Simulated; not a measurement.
**V_O (−1) in a 81-atom cell of Li2O (Fm-3m)**

Aim: the structure, spin and electronic states of V_O in Li2O (Fm-3m) with charge −1. The model is a cell of 81 host atoms with 1 O taken out.

Calculated with an electronic-structure code; plane-wave PAW DFT, PBEsol and r2SCAN; relaxation and single points of a defect supercell at fixed charge in a uniform background.

## (1) Starting point

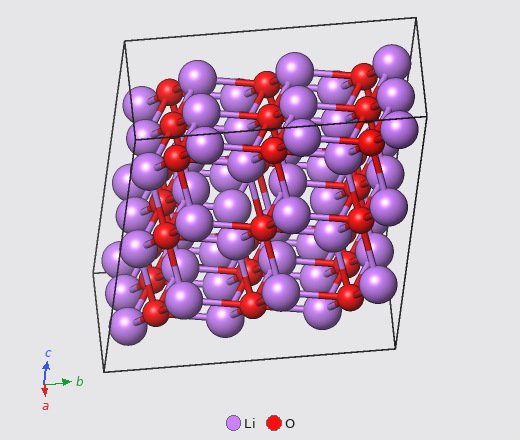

The cell as given, slightly off an axis (lithium purple, oxygen red).

The cell holds 80 atoms: 54 Li and 26 O. Cell: a = 9.712 Å, b = 9.712 Å, c = 9.712 Å, α = 60.0°, β = 60.0°, γ = 60.0°. It derives from Li2O (space group Fm-3m). Nearest the centre at fractional (0.667, 0.333, 0.667): Li62 at 1.98 Å, Li58 at 1.98 Å, Li44 at 1.98 Å, Li40 at 1.98 Å, Li31 at 1.98 Å, Li34 at 1.98 Å, Li71 at 1.98 Å, Li68 at 1.98 Å. The cell carries charge −1.

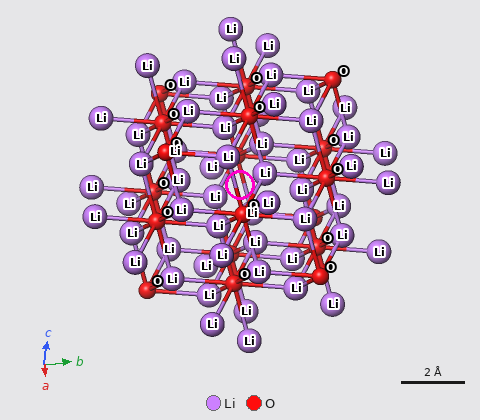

The atoms within 5 Å of the centre. A ring marks the centre wherever it is empty.

The host's dielectric constants go in as inputs: 2.94 for the electrons alone, 7.44 with the ions, from a response run on this crystal (DFPT, PBEsol) at that run's own cell.

The cell's shortest repeat is 9.7 Å.

Spin is on, and the cell's moment is fixed at 1 μB.

## (2) Geometry, PBEsol

Random displacements of about 0.05 Å break the site symmetry at the start, so that the relaxation can reach a distorted minimum if there is one. Forces are taken at one point at (¼, ¼, ¼). The cell holds 1 electron more than the neutral one, with a uniform background that keeps it neutral on the whole. The electron count is odd, so at least one spin is unpaired; this run locks the moment at 1 μB.

qm1_M1.relax/input.yaml reads:

```yaml
crystal:
  lattice:
    - [0.0, 6.86718926, 6.86718926]
    - [6.86718926, 0.0, 6.86718926]
    - [6.86718926, 6.86718926, 0.0]
  atoms:
    - { symbol: Li, position: [0.25, 0.25, 0.25] }
    - { symbol: Li, position: [0.08333333, 0.08333333, 0.08333333] }
    - { symbol: O, position: [0.0, 0.0, 0.0] }
    - { symbol: Li, position: [0.25, 0.25, 0.58333333] }
    - { symbol: Li, position: [0.08333333, 0.08333333, 0.41666667] }
    - { symbol: O, position: [0.0, 0.0, 0.33333333] }
    - { symbol: Li, position: [0.25, 0.25, 0.91666667] }
    - { symbol: Li, position: [0.08333333, 0.08333333, 0.75] }
    - { symbol: O, position: [0.0, 0.0, 0.66666667] }
    - { symbol: Li, position: [0.25, 0.58333333, 0.25] }
    - { symbol: Li, position: [0.08333333, 0.41666667, 0.08333333] }
    - { symbol: O, position: [0.0, 0.33333333, 0.0] }
    - { symbol: Li, position: [0.25, 0.58333333, 0.58333333] }
    - { symbol: Li, position: [0.08333333, 0.41666667, 0.41666667] }
    - { symbol: O, position: [0.0, 0.33333333, 0.33333333] }
    - { symbol: Li, position: [0.25, 0.58333333, 0.91666667] }
    - { symbol: Li, position: [0.08333333, 0.41666667, 0.75] }
    - { symbol: O, position: [0.0, 0.33333333, 0.66666667] }
    - { symbol: Li, position: [0.25, 0.91666667, 0.25] }
    - { symbol: Li, position: [0.08333333, 0.75, 0.08333333] }
    - { symbol: O, position: [0.0, 0.66666667, 0.0] }
    - { symbol: Li, position: [0.25, 0.91666667, 0.58333333] }
    - { symbol: Li, position: [0.08333333, 0.75, 0.41666667] }
    - { symbol: O, position: [0.0, 0.66666667, 0.33333333] }
    - { symbol: Li, position: [0.25, 0.91666667, 0.91666667] }
    - { symbol: Li, position: [0.08333333, 0.75, 0.75] }
    - { symbol: O, position: [0.0, 0.66666667, 0.66666667] }
    - { symbol: Li, position: [0.58333333, 0.25, 0.25] }
    - { symbol: Li, position: [0.41666667, 0.08333333, 0.08333333] }
    - { symbol: O, position: [0.33333333, 0.0, 0.0] }
    - { symbol: Li, position: [0.58333333, 0.25, 0.58333333] }
    - { symbol: Li, position: [0.41666667, 0.08333333, 0.41666667] }
    - { symbol: O, position: [0.33333333, 0.0, 0.33333333] }
    - { symbol: Li, position: [0.58333333, 0.25, 0.91666667] }
    - { symbol: Li, position: [0.41666667, 0.08333333, 0.75] }
    - { symbol: O, position: [0.33333333, 0.0, 0.66666667] }
    - { symbol: Li, position: [0.58333333, 0.58333333, 0.25] }
    - { symbol: Li, position: [0.41666667, 0.41666667, 0.08333333] }
    - { symbol: O, position: [0.33333333, 0.33333333, 0.0] }
    - { symbol: Li, position: [0.58333333, 0.58333333, 0.58333333] }
    - { symbol: Li, position: [0.41666667, 0.41666667, 0.41666667] }
    - { symbol: O, position: [0.33333333, 0.33333333, 0.33333333] }
    - { symbol: Li, position: [0.58333333, 0.58333333, 0.91666667] }
    - { symbol: Li, position: [0.41666667, 0.41666667, 0.75] }
    - { symbol: O, position: [0.33333333, 0.33333333, 0.66666667] }
    - { symbol: Li, position: [0.58333333, 0.91666667, 0.25] }
    - { symbol: Li, position: [0.41666667, 0.75, 0.08333333] }
    - { symbol: O, position: [0.33333333, 0.66666667, 0.0] }
    - { symbol: Li, position: [0.58333333, 0.91666667, 0.58333333] }
    - { symbol: Li, position: [0.41666667, 0.75, 0.41666667] }
    - { symbol: O, position: [0.33333333, 0.66666667, 0.33333333] }
    - { symbol: Li, position: [0.58333333, 0.91666667, 0.91666667] }
    - { symbol: Li, position: [0.41666667, 0.75, 0.75] }
    - { symbol: O, position: [0.33333333, 0.66666667, 0.66666667] }
    - { symbol: Li, position: [0.91666667, 0.25, 0.25] }
    - { symbol: Li, position: [0.75, 0.08333333, 0.08333333] }
    - { symbol: O, position: [0.66666667, 0.0, 0.0] }
    - { symbol: Li, position: [0.91666667, 0.25, 0.58333333] }
    - { symbol: Li, position: [0.75, 0.08333333, 0.41666667] }
    - { symbol: O, position: [0.66666667, 0.0, 0.33333333] }
    - { symbol: Li, position: [0.91666667, 0.25, 0.91666667] }
    - { symbol: Li, position: [0.75, 0.08333333, 0.75] }
    - { symbol: O, position: [0.66666667, 0.0, 0.66666667] }
    - { symbol: Li, position: [0.91666667, 0.58333333, 0.25] }
    - { symbol: Li, position: [0.75, 0.41666667, 0.08333333] }
    - { symbol: O, position: [0.66666667, 0.33333333, 0.0] }
    - { symbol: Li, position: [0.91666667, 0.58333333, 0.58333333] }
    - { symbol: Li, position: [0.75, 0.41666667, 0.41666667] }
    - { symbol: O, position: [0.66666667, 0.33333333, 0.33333333] }
    - { symbol: Li, position: [0.91666667, 0.58333333, 0.91666667] }
    - { symbol: Li, position: [0.75, 0.41666667, 0.75] }
    - { symbol: Li, position: [0.91666667, 0.91666667, 0.25] }
    - { symbol: Li, position: [0.75, 0.75, 0.08333333] }
    - { symbol: O, position: [0.66666667, 0.66666667, 0.0] }
    - { symbol: Li, position: [0.91666667, 0.91666667, 0.58333333] }
    - { symbol: Li, position: [0.75, 0.75, 0.41666667] }
    - { symbol: O, position: [0.66666667, 0.66666667, 0.33333333] }
    - { symbol: Li, position: [0.91666667, 0.91666667, 0.91666667] }
    - { symbol: Li, position: [0.75, 0.75, 0.75] }
    - { symbol: O, position: [0.66666667, 0.66666667, 0.66666667] }
  host:
    repeats: [3, 3, 3]
    atoms:
      - { symbol: Li, position: [0.75, 0.75, 0.75] }
      - { symbol: Li, position: [0.25, 0.25, 0.25] }
      - { symbol: O, position: [0.0, 0.0, 0.0] }
total_charge: -1
basis:
  ecutwfc: 420
  xc_grid: 2
hamiltonian:
  xc: pbesol
  pseudopotentials: { kind: paw, paw: { folder: soft_1 }, xc_functional: pbe }
kpoints:
  mp_grid: { grid: [1, 1, 1], shift: [0.25, 0.25, 0.25] }
magnetization:
  spin_polarized: true
  initial_magnetization: 1
  spin_locking: { lock_magnetization: hard }
scf:
  occupations: { method: fixed }
  max_iter: 100
output:
  forces: true
  charged_corrections:
    epsilon: 2.94
    static_epsilon: 7.44
    defect_position: [0.666667, 0.333333, 0.666667]
relax:
  f_tol: 0.02
  max_steps: 80
  random_displacement: { amplitude: 0.05, seed: 5457 }
checkpoint:
  write: "../qm1_M1.relax.run"
  compress: false
  write_wavefunctions: true
  write_every: 100000
```

Command:

```
$ dft run input.yaml --threads 4 --pin off --max-ram 7536MiB --backend cpu --events-out ev --progress --plain --runs-dir out
```

Numbers of over 12 decimals in the logs are rounded to 6 here.

Output:

```text
[... repeated set-up lines and file paths are left out, and long positions are rounded to six places ...]
Engine: dft, aarch64-unknown-linux-gnu
Pseudopotentials: kind: paw
Pseudopotential: Li, paw, valence charge 3, recommended cutoff 420 eV (normal), soft_1/Li.paw
Pseudopotential: O, paw, valence charge 6, recommended cutoff 420 eV (normal), soft_1/O.paw
Functional definition: PBEsol
  exchange = pbesol_x
  correlation = pbesol_c
Crystal: 80 atoms, lattice volume = 647.690 Å³
Basis set: ecut = 420 eV, 12627 PW (Γ), exchange–correlation on 144×144×144 points (8 copies of the dense FFT grid, shifted against one another)
Bands: 240, of which v1, the nominal top of the filled ones, is band 160 counted from 1 (159 counted from 0)
Symmetry: 1 space group operations
k-points: 1
Non-local potential: Li, projectors of the file, l = 0: 3, l = 1: 2, l = 2: 1
Non-local potential: O, projectors of the file, l = 0: 2, l = 1: 2, l = 2: 1
PAW form: soft (Blöchl's): semilocal exchange-correlation on the pseudo side does not see the compensation charge
PAW frozen core: O, regenerated for the run's functional, and the local potential with it (the file was generated under x = pbe(κ = 0.804, μ = 0.219515), c = pbe(β = 0.066725))
PAW one-centre angular grid: Li, 110 points (default); XC on 64 Gauss nodes
PAW one-centre angular grid: O, 110 points (default); XC on 64 Gauss nodes
Initial density: superposition of atomic densities (chi_scale 0.1, normalization cell, long waves kept (reshape's long-wave potential 0.37 eV rms))
Starting moments: Σ|m| = 1 μB on 80 of 80 sites
Initial wavefunctions: pseudopotential atomic-orbital guess
Functional: x = pbesol(κ = 0.804, μ = 0.123457), c = pbesol(β = 0.046)
SCF iter   1: F=—  HF=-25612.882212 eV  |F-HF|=—  |Δ(HF+E_count)|=         —  Δρ=2.69e-2 (↑2.51e-2 ↓2.69e-2)  dr2=1.43e1  dr2_m=3.95e-2  M=1.000 μB ∫|m|=1.007 μB  β_m=0.30  ethr=3.10e-3  ⟨swp⟩=4.0  Hψ=1518  notcnv=0  defer=152
preconditioner: auto → Resta (q_TF=auto, 2.425 Å⁻¹)  ε∞=2.9  [insulator: Δε(μ)=0.186 eV  Ē_g=15.243 eV  n_scr=168 (ndim 8)  ℏωp=21.2 eV  f_vac=0.000  ε∞_Penn≈2.9]
spin=Collinear: Resta preconditioning applied to the charge; magnetization (m = ρ↑ − ρ↓) channel mixes plain (no charge-response kernel on spin).
SCF iter   2: F=—  HF=-25611.671858 eV  |F-HF|=—  |Δ(HF+E_count)|=    1.21e0  Δρ=1.83e-2 (↑1.67e-2 ↓1.83e-2)  dr2=6.94e0  dr2_m=1.62e-2  M=1.000 μB ∫|m|=1.013 μB  β_m=0.61  ethr=3.10e-3  ⟨swp⟩=2.0  Hψ=507  notcnv=0  defer=150
SCF iter   3: F=—  HF=-25612.777683 eV  |F-HF|=—  |Δ(HF+E_count)|=    1.11e0  Δρ=7.67e-3 (↑7.67e-3 ↓7.45e-3)  dr2=9.02e-1  dr2_m=3.25e-3  M=1.000 μB ∫|m|=1.080 μB  β_m=0.57  ethr=2.18e-3  ⟨swp⟩=2.0  Hψ=508  notcnv=0  defer=152
SCF iter   4: F=—  HF=-25612.695174 eV  |F-HF|=—  |Δ(HF+E_count)|=   8.25e-2  Δρ=1.56e-3 (↑1.56e-3 ↓1.36e-3)  dr2=7.94e-2  dr2_m=1.71e-3  M=1.000 μB ∫|m|=1.119 μB  β_m=0.79  ethr=2.83e-4  ⟨swp⟩=2.0  Hψ=593  notcnv=0  defer=152
SCF iter   5: F=—  HF=-25612.715946 eV  |F-HF|=—  |Δ(HF+E_count)|=   2.08e-2  Δρ=6.77e-4 (↑5.74e-4 ↓6.77e-4)  dr2=8.17e-3  dr2_m=1.43e-4  M=1.000 μB ∫|m|=1.165 μB  β_m=0.74  ethr=2.49e-5  ⟨swp⟩=2.5  Hψ=497  notcnv=0  defer=157
SCF iter   6: F=—  HF=-25612.716379 eV  |F-HF|=—  |Δ(HF+E_count)|=   4.33e-4  Δρ=3.50e-4 (↑3.50e-4 ↓3.12e-4)  dr2=2.28e-3  dr2_m=4.63e-5  M=1.000 μB ∫|m|=1.172 μB  β_m=0.70  ethr=2.56e-6  ⟨swp⟩=2.0  Hψ=703  notcnv=0  defer=157
SCF iter   7: F=—  HF=-25612.716351 eV  |F-HF|=—  |Δ(HF+E_count)|=   2.83e-5  Δρ=8.44e-5 (↑8.44e-5 ↓6.90e-5)  dr2=1.00e-4  dr2_m=5.56e-6  M=1.000 μB ∫|m|=1.176 μB  β_m=0.81  ethr=7.15e-7  ⟨swp⟩=2.0  Hψ=544  notcnv=0  defer=157
SCF iter   8: F=—  HF=-25612.716455 eV  |F-HF|=—  |Δ(HF+E_count)|=   1.04e-4  Δρ=3.07e-5 (↑3.07e-5 ↓2.42e-5)  dr2=1.68e-5  dr2_m=5.85e-7  M=1.000 μB ∫|m|=1.179 μB  β_m=0.82  ethr=3.14e-8  ⟨swp⟩=2.0  Hψ=542  notcnv=0  defer=157
SCF iter   9: F=—  HF=-25612.716461 eV  |F-HF|=—  |Δ(HF+E_count)|=   6.29e-6  Δρ=1.65e-5 (↑1.65e-5 ↓1.59e-5)  dr2=5.29e-6  dr2_m=5.45e-8  M=1.000 μB ∫|m|=1.180 μB  β_m=0.70  ethr=3.13e-9  ⟨swp⟩=3.0  Hψ=1018  notcnv=0
SCF iter  10: F=-25612.716460 eV  HF=-25612.716460 eV  |F-HF|=9.46e-9  |Δ(HF+E_count)|=   7.47e-7  Δρ=2.44e-6 (↑2.44e-6 ↓2.09e-6)  dr2=1.26e-7  dr2_m=7.77e-9  M=1.000 μB ∫|m|=1.181 μB  ethr=1.66e-9  ⟨swp⟩=3.0  Hψ=888  notcnv=0
SCF 1 converged in 10 iterations: F = -25612.716460 eV  dr2 = 1.26e-7
  greatest PAW one-centre occupation: 1.000 electrons in one spin orbital (limit 2), on the Li atom at site 77 (counted from 0), in its partial waves of l = 0
relax step   1: F+E_penalty+E_count = -25612.71646029 eV  Δ(F+E_penalty+E_count) = +0.000e0 eV  max|allowed force component| = 6.432e-1 eV/Å  Δτ_max = 0.0000 Å  (10 SCF iters, dr2 threshold 1.00e-5 eV, accepted)
[... the SCF cycles and remarks between the steps are left out from here to the last step ...]
relax step   2: F+E_penalty+E_count = -25613.24822769 eV  Δ(F+E_penalty+E_count) = -5.318e-1 eV  max|allowed force component| = 3.682e-1 eV/Å  Δτ_max = 0.0674 Å  (7 SCF iters, dr2 threshold 2.59e-5 eV, accepted)
relax step   3: F+E_penalty+E_count = -25613.55941849 eV  Δ(F+E_penalty+E_count) = -3.112e-1 eV  max|allowed force component| = 6.203e-2 eV/Å  Δτ_max = 0.0702 Å  (7 SCF iters, dr2 threshold 8.47e-6 eV, accepted)
relax step   4: F+E_penalty+E_count = -25613.56353804 eV  Δ(F+E_penalty+E_count) = -4.120e-3 eV  max|allowed force component| = 3.117e-2 eV/Å  Δτ_max = 0.0166 Å  (8 SCF iters, accepted)
relax step   5: F+E_penalty+E_count = -25613.56402281 eV  Δ(F+E_penalty+E_count) = -4.848e-4 eV  max|allowed force component| = 2.988e-2 eV/Å  Δτ_max = 0.0228 Å  (8 SCF iters, accepted)
SCF iter   1: F=—  HF=-25613.564575 eV  |F-HF|=—  |Δ(HF+E_count)|=         —  Δρ=2.62e-4 (↑2.38e-4 ↓2.62e-4)  dr2=8.30e-4  dr2_m=4.32e-6  M=1.000 μB ∫|m|=1.165 μB  β_m=0.30  ethr=3.09e-6  ⟨swp⟩=5.0  Hψ=812  notcnv=0  defer=157
SCF iter   2: F=—  HF=-25613.564733 eV  |F-HF|=—  |Δ(HF+E_count)|=   1.58e-4  Δρ=1.86e-4 (↑1.67e-4 ↓1.86e-4)  dr2=3.88e-4  dr2_m=2.49e-6  M=1.000 μB ∫|m|=1.165 μB  β_m=0.61  ethr=2.60e-7  ⟨swp⟩=1.0  Hψ=496  notcnv=0  defer=154
SCF iter   3: F=—  HF=-25613.564940 eV  |F-HF|=—  |Δ(HF+E_count)|=   2.07e-4  Δρ=4.71e-5 (↑4.54e-5 ↓4.71e-5)  dr2=4.26e-5  dr2_m=1.82e-7  M=1.000 μB ∫|m|=1.165 μB  β_m=0.56  ethr=1.22e-7  ⟨swp⟩=2.0  Hψ=548  notcnv=0  defer=148
SCF iter   4: F=—  HF=-25613.565586 eV  |F-HF|=—  |Δ(HF+E_count)|=   6.46e-4  Δρ=9.24e-6 (↑9.24e-6 ↓7.69e-6)  dr2=2.30e-6  dr2_m=5.26e-8  M=1.000 μB ∫|m|=1.165 μB  β_m=0.76  ethr=1.33e-8  ⟨swp⟩=2.0  Hψ=533  notcnv=0  defer=148
SCF iter   5: F=—  HF=-25613.565586 eV  |F-HF|=—  |Δ(HF+E_count)|=   2.05e-7  Δρ=3.32e-6 (↑3.10e-6 ↓3.32e-6)  dr2=2.27e-7  dr2_m=3.43e-9  M=1.000 μB ∫|m|=1.165 μB  β_m=0.75  ethr=7.22e-10  ⟨swp⟩=2.0  Hψ=493  notcnv=0  defer=148
iter 6 did not close the SCF: its close was put off for a magnetic moment that had not settled (scf_convergence_deferred on its scf_iter line)
SCF iter   6: F=-25613.565586 eV  HF=-25613.565586 eV  |F-HF|=4.73e-8  |Δ(HF+E_count)|=   6.92e-9  Δρ=1.98e-6 (↑1.98e-6 ↓1.73e-6)  dr2=7.10e-8  dr2_m=7.21e-10  M=1.000 μB ∫|m|=1.165 μB  β_m=0.66  ethr=3.13e-11  ⟨swp⟩=3.0  Hψ=1010  notcnv=0
SCF iter   7: F=-25613.565586 eV  HF=-25613.565586 eV  |F-HF|=5.71e-10  |Δ(HF+E_count)|=   9.58e-9  Δρ=3.55e-7 (↑3.55e-7 ↓3.18e-7)  dr2=2.53e-9  dr2_m=1.79e-10  M=1.000 μB ∫|m|=1.165 μB  ethr=2.23e-11  ⟨swp⟩=1.0  Hψ=1023  notcnv=0
SCF 6 converged in 7 iterations: F = -25613.565586 eV  dr2 = 2.53e-9
relax step   6: F+E_penalty+E_count = -25613.56558648 eV  Δ(F+E_penalty+E_count) = -1.564e-3 eV  max|allowed force component| = 4.958e-3 eV/Å  Δτ_max = 0.0141 Å  (7 SCF iters, accepted)
NSCF: frozen V_eff on 1 k-points
the band table was solved once a step of the walk had ended and its energy, with any forces and stress, was formed, with the checks that follow a solve (2319 applications of the Hamiltonian). They found nothing against the state; [...]
SCF converged after 7 iterations
Stability checked in part: among states of this total moment the steps that led to this state did not find it unstable. No probe was made; neither looks for a lower state of another moment (fixed_total_moment; see scf.lower_state_search)
Magnetization: 1.0000 μB (160.0000 up, 159.0000 down)
Absolute magnetization: 1.1610 μB (∫|ρ↑−ρ↓|, with the PAW one-centre terms)
Spin contamination: 0.0021 ħ² per cell (⟨S²⟩ above its minimum at these occupations)
Per-site moments (μB) at R_I (Å): [(0.0026757, 0.809630), (0.00191373, 0.811067), (-0.00106047, 0.810973), [... 77 left out ...]
Free energy (F): -25613.565586 eV
Harris-Foulkes:  -25613.565586 eV  (|F-HF|=5.71e-10)
Internal energy: -25613.565586 eV  (E = F + TS)
E sigma→0 (E₀):  -25613.565586 eV
Fermi energy:    8.016125 (↑ 8.016125, ↓ 5.634564) eV
--- Per-component energies (eV) ---
  E_band       = -4628.182933
  E_kinetic    = 5373.882273
  E_local      = -15589.400601  (includes V_loc(G=0)·N_el)
  E_nonlocal   = 337.753585
  E_hartree    = 5168.630325
  E_xc         = -2379.671409
  E_vxc        = -3064.204560  (∫ρ·V_xc dr)
  E_paw        = -5308.655613  (= ΣΔE_a)
  E_vpaw       = -2023.509555  (= ΣTr[D̂ρ^β])
  E_aug_tail   = 0.036479  (compensation charges beyond the density's cutoff)
  E_ewald      = -13217.058111
  E_core_change = 0.917486  (= ΣΔE_core)
  E_smearing   = -0.000000  (= −TS)
  E_closure    = -0.000000  (closes the sum)
  E_deformation_potential = -17.603266  (in the stress; not in F)
  Σ components = -25613.565586   (vs F -25613.565586, Δ=0.00e0)
--- Forces (eV/Å), atoms counted from 1 ---
  atom   1  Li    -0.00100900     0.00088811     0.00072738
  atom   2  Li    -0.00103111    -0.00119663    -0.00037764
  [... 28 atoms left out ...]
  atom  31  Li    -0.00274315    -0.00229705    -0.00146166
  [... 2 atoms left out ...]
  atom  34  Li    -0.00126616    -0.00038696     0.00142656
  [... 5 atoms left out ...]
  atom  40  Li    -0.00387306     0.00297493    -0.00385174
  [... 3 atoms left out ...]
  atom  44  Li    -0.00122898     0.00008908     0.00195526
  [... 13 atoms left out ...]
  atom  58  Li     0.00235781    -0.00267169    -0.00163853
  [... 3 atoms left out ...]
  atom  62  Li     0.00202267    -0.00158388     0.00058184
  [... 3 atoms left out ...]
  atom  66  O     -0.00229218    -0.00326695     0.00118477
  [... 1 atom left out ...]
  atom  68  Li     0.00209381     0.00089476    -0.00096634
  [... 2 atoms left out ...]
  atom  71  Li     0.00420011     0.00356623     0.00478013
  [... 8 atoms left out ...]
  atom  80  O     -0.00022330     0.00226241    -0.00058936
  max |Σ_I F_I| component: 3.44e-6 eV/Å
--- Charged-cell corrections in eV (Makov–Payne, q = -1.000 e, ε = 7.440) ---
  F (periodic)     = -25613.565586  (uncorrected; the corrections below are reported, never added to it)
  E_corr1          = +0.323047  (monopole, q²α_M/2εL)
  F Makov-Payne    = -25613.242539  (F + E_corr1; no measured alignment; for a localised charge, not one spread in a band: unchecked)
  no potential alignment in this run, which stands beside a crystal: run the host's input off dft write-host-input, and read the two finished runs by dft place-levels (neither reads a slab, a wire or a sheet, whose cell leaves a vacuum)
--- Band table (eV) ---
  k-point 0 ↑: bands = ["-39.4577", "-39.4056", "-39.3869", "-39.3862", [... 232 left out ...] "15.9678", "16.0159", "16.0285", "16.0288"]
  k-point 0 ↓: bands = ["-39.4537", "-39.4015", "-39.3834", "-39.3827", [... 232 left out ...] "16.0153", "16.0708", "16.0941", "16.0946"]
--- Relaxed structure (6 steps of the walk, 6 accepted, 0 SCFs on fresh bases) ---
  F+E_penalty+E_count = -25613.56558648 eV   max|allowed force component| = 4.958e-3 eV/Å
  atoms:
    - { symbol: Li, position: [0.249265, 0.250393, 0.249967] }
    - { symbol: Li, position: [0.084405, 0.081494, 0.085040] }
    [... 28 atoms left out ...]
    - { symbol: Li, position: [0.577142, 0.243985, 0.577845] }
    [... 2 atoms left out ...]
    - { symbol: Li, position: [0.581679, 0.248554, 0.922803] }
    [... 5 atoms left out ...]
    - { symbol: Li, position: [0.581608, 0.589371, 0.582256] }
    [... 3 atoms left out ...]
    - { symbol: Li, position: [0.410606, 0.417829, 0.751559] }
    [... 13 atoms left out ...]
    - { symbol: Li, position: [0.922340, 0.248497, 0.582295] }
    [... 3 atoms left out ...]
    - { symbol: Li, position: [0.751015, 0.077334, 0.751565] }
    [... 3 atoms left out ...]
    - { symbol: O, position: [0.666325, 0.333162, 0.005464] }
    [... 1 atom left out ...]
    - { symbol: Li, position: [0.750934, 0.417784, 0.411294] }
    [... 2 atoms left out ...]
    - { symbol: Li, position: [0.755440, 0.422317, 0.756044] }
    [... 8 atoms left out ...]
    - { symbol: O, position: [0.666289, 0.671756, 0.666889] }
```

Run time: 95 s. Hardware: 4 threads of Arm Neoverse V1, shared host; peak memory 2 GiB.

(Part 1 of 2 ends here.)

[Logs are printed without paths, hosts, clocks, repeated set-up lines and the standing remarks that a program may print on its own settings, such as how far it seeks lower states.]

[Hosts, paths, dates, database ids (printed as entryN), source tags and the programs' standing remarks are cut or masked in the printed files.]

[A defect's name tells the site on which it was built; relaxed atoms can leave that site.]

[For some hosts the program warned that the k-mesh of the response run may be too coarse for force constants and the static dielectric constant; such warnings are not shown here.]
